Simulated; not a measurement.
# How the field shapes the ⁸⁷Sr line of SrClF

SrClF, tetragonal, space group P4/nmm (No. 129). The field gradients at the nuclei come from a PBEsol calculation by the program. ⁸⁷Sr has spin 9/2. Drawn is its central transition under fast spinning, to second order in the quadrupolar coupling, with 1.6 ppm of broadening; dotted lines mark the isotropic shift.

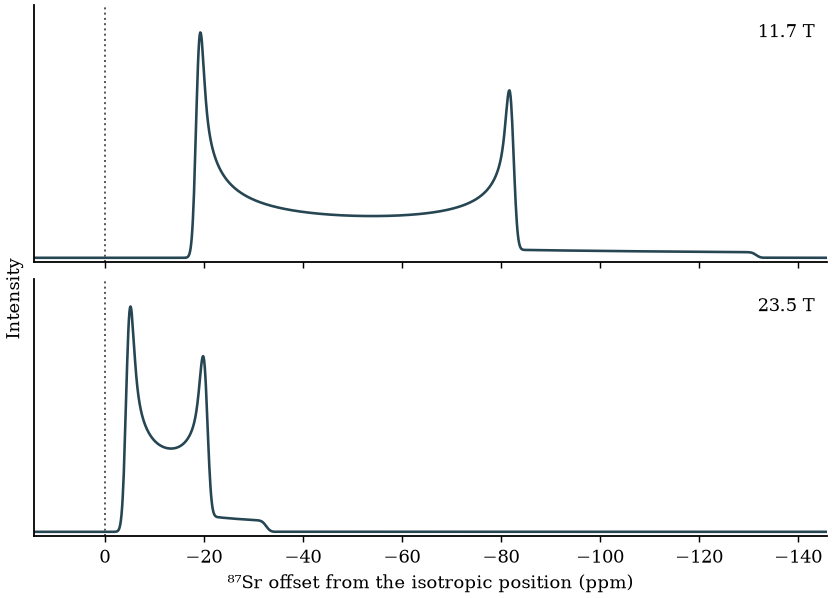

| site | neighbours | atoms in the computed cell | C_Q (MHz) | η |
| --- | --- | --- | --- | --- |
| Sr | four F and five Cl at 2.49 to 3.11 Å | 2 | 4.22 | 0.00 |

The steps and horns of the line aren't separate sites; they belong to crystallites turned differently against the field. The second-order effect pulls the line to the right of its isotropic position, the centre of gravity of Sr by 52.6 ppm at 11.7 T and by 13.0 ppm at 23.5 T. In ppm it falls with the square of the field, so the width shrinks by the same factor, 4.0.

Cost of the run (SCF and fields at the nuclei, PBEsol, SrClF, 6 atoms, k-mesh 4×4×3, cutoff 420 eV): 1.3 s of wall time on 4 threads of Arm Neoverse V1, shared host.
